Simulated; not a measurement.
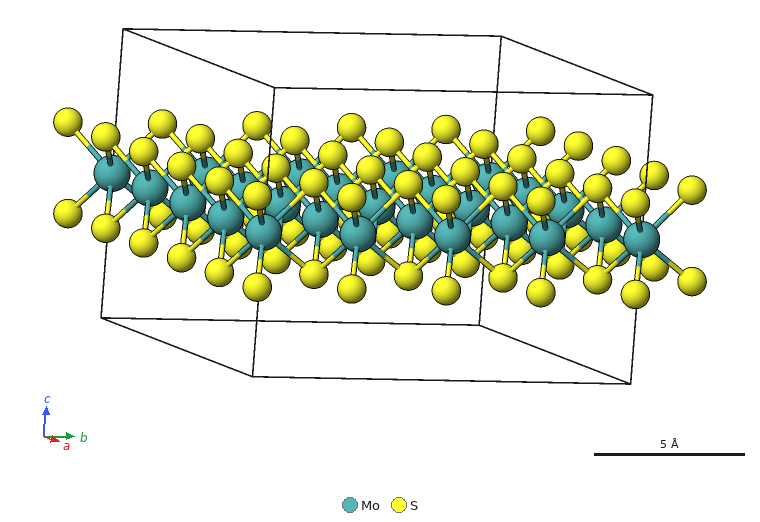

**Figure 1.** The input geometry (ball-and-stick view of the cell of the calculation, with the vacuum cut short, seen slightly off an axis; bonded neighbours outside the cell are drawn too). An atom can appear more than once, as a periodic image. Near neighbours in the periodic cell (some may lie outside the picture): Mo has 6 S at 2.41 Å; S has 3 Mo at 2.41 Å.

## MoS2: single-point calculation

System: MoS2 (P-6m2, 48 atoms in the cell).
Method: DFT PBE, scalar-relativistic, plane waves, PAW, no spin polarisation.

The structure derives from a Materials Project entry.

## What the program printed
```
Engine: dft, x86_64-unknown-linux-gnu
Pseudopotentials: kind: paw
Pseudopotential: Mo, paw, valence charge 14, recommended cutoff 420 eV (normal), Mo.paw
Pseudopotential: S, paw, valence charge 6, recommended cutoff 420 eV (normal), S.paw
Functional definition: PBE
  parameter kappa = 0.804
  parameter beta = 0.06672455060314922
  exchange = pbe_x(kappa = kappa, mu = beta*pi^2/3)
  correlation = pbe_c(beta = beta)
Crystal: 48 atoms, lattice volume = 2435.258 Å³
Basis set: ecut = 420 eV, 47663 PW (Γ), exchange–correlation on 180×180×240 points (8 copies of the dense FFT grid, shifted against one another)
Bands: 256, of which v1, the nominal top of the filled ones, is band 208 counted from 1 (207 counted from 0)
Symmetry: 32 space group operations
Space group: P-6m2 (ITA 187), of the structure as read, at distance tolerance 1.3e-4 Å
k-points: 1
Non-local potential: Mo, projectors of the file, l = 0: 3, l = 1: 2, l = 2: 2, l = 3: 1
Non-local potential: S, projectors of the file, l = 0: 2, l = 1: 2, l = 2: 2
PAW form: soft (Blöchl's): semilocal exchange-correlation on the pseudo side does not see the compensation charge
PAW one-centre angular grid: Mo, 590 points (default); XC on 64 Gauss nodes
PAW one-centre angular grid: S, 110 points (default); XC on 64 Gauss nodes
Initial density: superposition of atomic densities (neutral atoms: chi_scale 0, normalization atom), corrected by the library's trained network
Initial wavefunctions: pseudopotential atomic-orbital guess
Functional: x = pbe(κ = 0.804, μ = 0.2195149727645171), c = pbe(β = 0.06672455060314922)
SCF iter   1: F=—  HF=-108205.794475 eV  |F-HF|=—  |Δ(HF+E_count)|=         —  Δρ=3.28e-3  dr2=1.17e-1  ethr=1.77e-3  ⟨swp⟩=7.0  Hψ=1110  notcnv=0
preconditioner: auto → Resta (q_TF=auto, 2.032 Å⁻¹)  ε∞=3.8  [insulator: Δε(μ)=2.130 eV  Ē_g=7.682 eV  σ=0.050 eV  W_gap=1.00  n_scr=342 (ndim 8)  ℏωp=12.8 eV  f_vac=0.619  D(μ)=0.00/eV (n_scr^D=0)  ε∞_Penn≈3.8  vacuum switching on, ρ_ref=4.3e-3 e/Å³]
SCF iter   2: F=—  HF=-108205.874650 eV  |F-HF|=—  |Δ(HF+E_count)|=   8.02e-2  Δρ=1.85e-3  dr2=4.17e-2  ethr=2.80e-5  ⟨swp⟩=2.0  Hψ=499  notcnv=0  defer=15
SCF iter   3: F=—  HF=-108205.910162 eV  |F-HF|=—  |Δ(HF+E_count)|=   3.55e-2  Δρ=1.04e-3  dr2=2.49e-2  ethr=1.00e-5  ⟨swp⟩=2.0  Hψ=341  notcnv=0  defer=9
automatic band count: iteration 3 solves 246 bands in place of 256: the levels show a gap, and the empty bands left out lie too high to hold charge; the band table lists the bands solved (type scf.n_extra_bands for more)
SCF iter   4: F=—  HF=-108205.919204 eV  |F-HF|=—  |Δ(HF+E_count)|=   9.04e-3  Δρ=9.91e-5  dr2=4.60e-4  ethr=5.98e-6  ⟨swp⟩=2.0  Hψ=341  notcnv=0  defer=9
SCF iter   5: F=—  HF=-108205.919220 eV  |F-HF|=—  |Δ(HF+E_count)|=   1.55e-5  Δρ=5.52e-5  dr2=1.74e-4  ethr=1.11e-7  ⟨swp⟩=3.0  Hψ=451  notcnv=0  defer=9
SCF iter   6: F=—  HF=-108205.919198 eV  |F-HF|=—  |Δ(HF+E_count)|=   2.16e-5  Δρ=1.44e-5  dr2=9.47e-6  ethr=4.19e-8  ⟨swp⟩=2.0  Hψ=325  notcnv=0  defer=9
SCF iter   7: F=—  HF=-108205.917714 eV  |F-HF|=—  |Δ(HF+E_count)|=   1.48e-3  Δρ=2.17e-6  dr2=1.05e-7  ethr=2.28e-9  ⟨swp⟩=3.0  Hψ=574  notcnv=0  defer=9
SCF iter   8: F=-108205.917714 eV  HF=-108205.917714 eV  |F-HF|=2.04e-10  |Δ(HF+E_count)|=   6.73e-8  Δρ=5.26e-7  dr2=6.45e-9  ethr=2.40e-11  ⟨swp⟩=11.0  Hψ=1016  notcnv=0
SCF 1 converged in 8 iterations: F = -108205.917714 eV  dr2 = 6.45e-9
  greatest PAW one-centre occupation: 0.998 electrons in one spin orbital (limit 2), on the Mo atom at site 15 (counted from 0), in its partial waves of l = 0
```

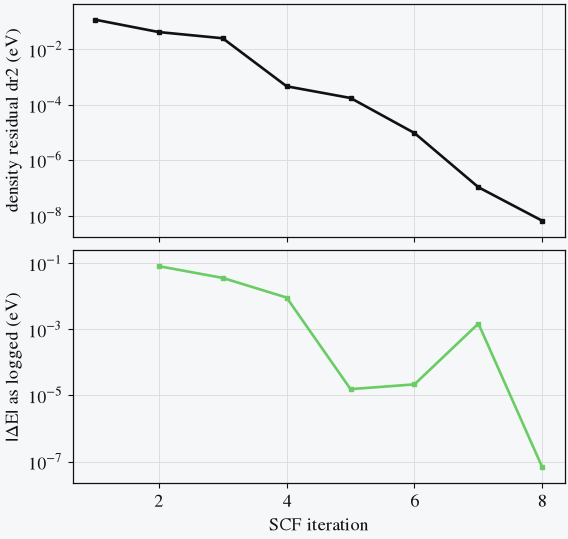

**Figure 2.** Convergence of the self-consistent field: density residual dr2 and size of the energy change against the SCF iteration. The residual falls at every step.

```
SCF converged after 8 iterations
Free energy (F): -108205.917714 eV
Harris-Foulkes:  -108205.917714 eV  (|F-HF|=2.04e-10)
Internal energy: -108205.917714 eV  (E = F + TS)
E sigma→0 (E₀):  -108205.917714 eV
Fermi energy:    0.869113 eV
--- Per-component energies (eV) ---
  E_band       = -6852.285510
  E_kinetic    = 10486.797875
  E_local      = -209061.053831  (includes V_loc(G=0)·N_el)
  E_nonlocal   = 3186.008544
  E_hartree    = 98731.635455
  E_xc         = -6051.967917
  E_vxc        = -6474.094206  (∫ρ·V_xc dr)
  E_paw        = -70424.208726  (= ΣΔE_a)
  E_vpaw       = -2453.204256  (= ΣTr[D̂ρ^β])
  E_aug_tail   = 0.000648  (compensation charges beyond the density's cutoff)
  E_ewald      = 64926.870239
  E_smearing   = -0.000000  (= −TS)
  E_closure    = 0.000000  (closes the sum)
  Σ components = -108205.917714   (vs F -108205.917714, Δ=0.00e0)
--- Forces (eV/Å), atoms counted from 1 ---
  atom   1  Mo     0.00006235    -0.00003600    -0.00000000
  atom   2  Mo     0.00006235    -0.00003600    -0.00000000
  atom   3  Mo     0.00006235    -0.00003600    -0.00000000
  atom   4  Mo     0.00006235    -0.00003600    -0.00000000
  atom   5  Mo     0.00006235    -0.00003600    -0.00000000
  atom   6  Mo     0.00006235    -0.00003600    -0.00000000
  atom   7  Mo     0.00006235    -0.00003600    -0.00000000
  atom   8  Mo     0.00006235    -0.00003600    -0.00000000
  atom   9  Mo     0.00006235    -0.00003600    -0.00000000
  atom  10  Mo     0.00006235    -0.00003600    -0.00000000
  atom  11  Mo     0.00006235    -0.00003600    -0.00000000
  atom  12  Mo     0.00006235    -0.00003600    -0.00000000
  atom  13  Mo     0.00006235    -0.00003600    -0.00000000
  atom  14  Mo     0.00006235    -0.00003600    -0.00000000
  atom  15  Mo     0.00006235    -0.00003600    -0.00000000
  atom  16  Mo     0.00006235    -0.00003600    -0.00000000
  atom  17  S     -0.00003035     0.00001945     0.18995053
  atom  18  S     -0.00003035     0.00001945     0.18995053
  atom  19  S     -0.00003035     0.00001945     0.18995053
  atom  20  S     -0.00003035     0.00001945     0.18995053
  atom  21  S     -0.00003035     0.00001945     0.18995053
  atom  22  S     -0.00003035     0.00001945     0.18995053
  atom  23  S     -0.00003035     0.00001945     0.18995053
  atom  24  S     -0.00003035     0.00001945     0.18995053
  atom  25  S     -0.00003035     0.00001945     0.18995053
  atom  26  S     -0.00003035     0.00001945     0.18995053
  atom  27  S     -0.00003035     0.00001945     0.18995053
  atom  28  S     -0.00003035     0.00001945     0.18995053
  atom  29  S     -0.00003035     0.00001945     0.18995053
  atom  30  S     -0.00003035     0.00001945     0.18995053
  atom  31  S     -0.00003035     0.00001945     0.18995053
  atom  32  S     -0.00003035     0.00001945     0.18995053
  atom  33  S     -0.00003202     0.00001656    -0.18995053
  atom  34  S     -0.00003202     0.00001656    -0.18995053
  atom  35  S     -0.00003202     0.00001656    -0.18995053
  atom  36  S     -0.00003202     0.00001656    -0.18995053
  atom  37  S     -0.00003202     0.00001656    -0.18995053
  atom  38  S     -0.00003202     0.00001656    -0.18995053
  atom  39  S     -0.00003202     0.00001656    -0.18995053
  atom  40  S     -0.00003202     0.00001656    -0.18995053
  atom  41  S     -0.00003202     0.00001656    -0.18995053
  atom  42  S     -0.00003202     0.00001656    -0.18995053
  atom  43  S     -0.00003202     0.00001656    -0.18995053
  atom  44  S     -0.00003202     0.00001656    -0.18995053
  atom  45  S     -0.00003202     0.00001656    -0.18995053
  atom  46  S     -0.00003202     0.00001656    -0.18995053
  atom  47  S     -0.00003202     0.00001656    -0.18995053
  atom  48  S     -0.00003202     0.00001656    -0.18995053
  max |Σ_I F_I| component: 5.22e-7 eV/Å
--- Band table (eV) ---
  k-point 0: bands = ["-61.1022", "-61.0835", "-61.0835", "-61.0835", "-61.0835", "-61.0835", "-61.0835", "-61.0648", "-61.0648", "-61.0648", "-61.0648", "-61.0648", "-61.0648", "-61.0647", "-61.0647", "-61.0647", "-35.4122", "-35.4122", "-35.4122", "-35.3440", "-35.3440", "-35.3440", "-35.3440", "-35.3440", "-35.3440", "-35.2355", "-35.2291", "-35.2291", "-35.2291", "-35.2291", "-35.2291", "-35.2291", "-35.1979", "-35.1979", "-35.1979", "-35.1979", "-35.1979", "-35.1979", "-35.1972", "-35.1972",
      "-35.1972", "-35.1972", "-35.1972", "-35.1972", "-35.1600", "-35.1600", "-35.1600", "-35.1600", "-35.1600", "-35.1600", "-35.1600", "-35.1600", "-35.1600", "-35.1265", "-35.1265", "-35.1265", "-35.0837", "-35.0837", "-35.0837", "-35.0837", "-35.0837", "-35.0837", "-35.0405", "-35.0405", "-14.3589", "-13.5360", "-13.5360", "-13.5360", "-13.5360", "-13.5360", "-13.5360", "-13.0152", "-12.6889", "-12.6889", "-12.6889", "-12.6889", "-12.6889", "-12.6889", "-12.5256", "-12.5256",
      "-12.5256", "-12.5256", "-12.5256", "-12.5256", "-12.4990", "-12.4989", "-12.4989", "-12.2959", "-12.2959", "-12.2959", "-12.2732", "-12.2732", "-12.2732", "-12.2732", "-12.2732", "-12.2732", "-6.0195", "-6.0195", "-6.0195", "-5.8673", "-5.3711", "-5.3711", "-5.3711", "-5.3711", "-5.3711", "-5.3711", "-5.2635", "-5.2635", "-5.2635", "-5.2635", "-5.2635", "-5.2635", "-5.1792", "-5.1792", "-5.1792", "-5.1792", "-5.1792", "-5.1792", "-5.0152", "-5.0151",
      "-5.0151", "-4.3217", "-4.3217", "-4.3217", "-4.0752", "-4.0752", "-4.0752", "-4.0752", "-4.0752", "-4.0752", "-3.8571", "-3.8571", "-3.8571", "-3.8571", "-3.8571", "-3.8571", "-3.8192", "-3.8192", "-3.8192", "-3.8192", "-3.8192", "-3.8192", "-3.4640", "-3.4640", "-3.4640", "-3.4640", "-3.4640", "-3.4640", "-3.4453", "-3.4453", "-3.4453", "-3.1626", "-3.1626", "-3.1626", "-3.1626", "-3.1625", "-3.1625", "-2.9128", "-2.9128", "-2.7668",
      "-2.7668", "-2.7668", "-2.7668", "-2.7668", "-2.7668", "-2.0835", "-2.0835", "-2.0835", "-2.0835", "-2.0835", "-2.0835", "-2.0792", "-2.0792", "-2.0792", "-1.9829", "-1.8480", "-1.8480", "-1.8480", "-1.8480", "-1.8480", "-1.8480", "-1.7908", "-1.7908", "-1.5395", "-1.5395", "-1.5395", "-1.5395", "-1.5395", "-1.5395", "-1.2539", "-1.2539", "-1.2539", "-0.9432", "-0.9432", "-0.9432", "-0.9432", "-0.9432", "-0.9432", "-0.8659", "-0.8659",
      "-0.8659", "-0.7794", "-0.7794", "-0.7794", "-0.7794", "-0.7794", "-0.7794", "-0.1991", "1.9395", "1.9395", "1.9395", "1.9395", "1.9395", "1.9395", "1.9686", "1.9686", "1.9686", "1.9686", "1.9686", "1.9686", "1.9860", "1.9860", "1.9860", "2.1307", "2.1307", "2.1307", "2.1307", "2.1307", "2.1307", "2.5129", "2.5129", "2.5129", "2.5221", "2.5221", "2.5726", "2.5726", "2.5726", "2.5726", "2.5726", "2.5726",
      "2.6726", "2.6726", "2.6726", "2.6726", "2.6726", "2.6726"]
```

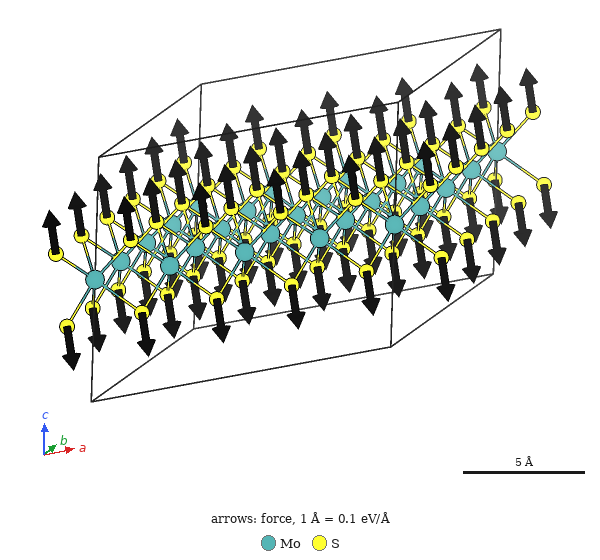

**Figure 3.** Forces on the atoms as black arrows (ball-and-stick view of the cell of the calculation, with the vacuum cut short, seen slightly off an axis; bonded neighbours outside the cell are drawn too). The largest act on all 32 S atoms (0.19 eV/Å). Atoms are counted from 1 in the order of the input and aren't labelled in the picture. The geometry is not a stationary point of this energy.

The run was set up as follows.

## The input
```yaml
crystal:
  lattice:
    - [6.368252, 11.030136, 0.0]
    - [12.736504, 0.0, 0.0]
    - [1.592063, 2.757534, -17.3346]
  atoms:
    - { symbol: Mo, position: [0.5, 0.5, 0.0] }
    - { symbol: Mo, position: [0.75, 0.5, 0.0] }
    - { symbol: Mo, position: [0.75, 0.25, 0.0] }
    - { symbol: Mo, position: [0.0, 0.0, 0.0] }
    - { symbol: Mo, position: [0.25, 0.0, 0.0] }
    - { symbol: Mo, position: [0.5, 0.0, 0.0] }
    - { symbol: Mo, position: [0.75, 0.0, 0.0] }
    - { symbol: Mo, position: [0.25, 0.75, 0.0] }
    - { symbol: Mo, position: [0.5, 0.75, 0.0] }
    - { symbol: Mo, position: [0.75, 0.75, 0.0] }
    - { symbol: Mo, position: [0.0, 0.5, 0.0] }
    - { symbol: Mo, position: [0.25, 0.5, 0.0] }
    - { symbol: Mo, position: [0.0, 0.25, 0.0] }
    - { symbol: Mo, position: [0.25, 0.25, 0.0] }
    - { symbol: Mo, position: [0.5, 0.25, 0.0] }
    - { symbol: Mo, position: [0.0, 0.75, 0.0] }
    - { symbol: S, position: [0.68904, 0.416667, 0.910506] }
    - { symbol: S, position: [0.93904, 0.416667, 0.910506] }
    - { symbol: S, position: [0.93904, 0.166667, 0.910506] }
    - { symbol: S, position: [0.18904, 0.916667, 0.910506] }
    - { symbol: S, position: [0.43904, 0.916667, 0.910506] }
    - { symbol: S, position: [0.68904, 0.916667, 0.910506] }
    - { symbol: S, position: [0.93904, 0.916667, 0.910506] }
    - { symbol: S, position: [0.43904, 0.666667, 0.910506] }
    - { symbol: S, position: [0.68904, 0.666667, 0.910506] }
    - { symbol: S, position: [0.93904, 0.666667, 0.910506] }
    - { symbol: S, position: [0.18904, 0.416667, 0.910506] }
    - { symbol: S, position: [0.43904, 0.416667, 0.910506] }
    - { symbol: S, position: [0.18904, 0.166667, 0.910506] }
    - { symbol: S, position: [0.43904, 0.166667, 0.910506] }
    - { symbol: S, position: [0.68904, 0.166667, 0.910506] }
    - { symbol: S, position: [0.18904, 0.666667, 0.910506] }
    - { symbol: S, position: [0.894293, 0.416667, 0.089494] }
    - { symbol: S, position: [0.144293, 0.416667, 0.089494] }
    - { symbol: S, position: [0.144293, 0.166667, 0.089494] }
    - { symbol: S, position: [0.394293, 0.916667, 0.089494] }
    - { symbol: S, position: [0.644293, 0.916667, 0.089494] }
    - { symbol: S, position: [0.894293, 0.916667, 0.089494] }
    - { symbol: S, position: [0.144293, 0.916667, 0.089494] }
    - { symbol: S, position: [0.644293, 0.666667, 0.089494] }
    - { symbol: S, position: [0.894293, 0.666667, 0.089494] }
    - { symbol: S, position: [0.144293, 0.666667, 0.089494] }
    - { symbol: S, position: [0.394293, 0.416667, 0.089494] }
    - { symbol: S, position: [0.644293, 0.416667, 0.089494] }
    - { symbol: S, position: [0.394293, 0.166667, 0.089494] }
    - { symbol: S, position: [0.644293, 0.166667, 0.089494] }
    - { symbol: S, position: [0.894293, 0.166667, 0.089494] }
    - { symbol: S, position: [0.394293, 0.666667, 0.089494] }
basis:
  ecutwfc: 420
  fft_grid_basis: typed
kpoints:
  mp_grid: { grid: [1, 1, 1] }
hamiltonian:
  xc: pbe
  pseudopotentials: { kind: paw }
scf:
  occupations: { method: gaussian, width: 0.05 }
output:
  forces: true
  stress: false
  eigenvalues: true
  bader: false
  write_density: true
  volumetric_format: npy
```

Launch command:
```bash
dft run input.yaml --threads 4 --pin off --max-ram 10240MiB --backend cpu --events-out ev --progress --plain --runs-dir out
```

## Key numbers

| quantity | value |
| --- | --- |
| outcome | converged |
| space group (tolerance 0.01 Å) | P-6m2 (187) |
| electrons treated | 416 |
| free energy | −108205.9177 eV |
| Fermi energy | 0.869 eV |
| gap on the k-point mesh | 2.14 eV |
| largest force (length of the vector) | 0.190 eV/Å |
| hardware | 4 threads of Intel Xeon (Granite Rapids), 16 GiB of memory available, shared host |
| wall time | 5.8 s (CPU time 21 s) |
| peak memory | 2.3 GiB |
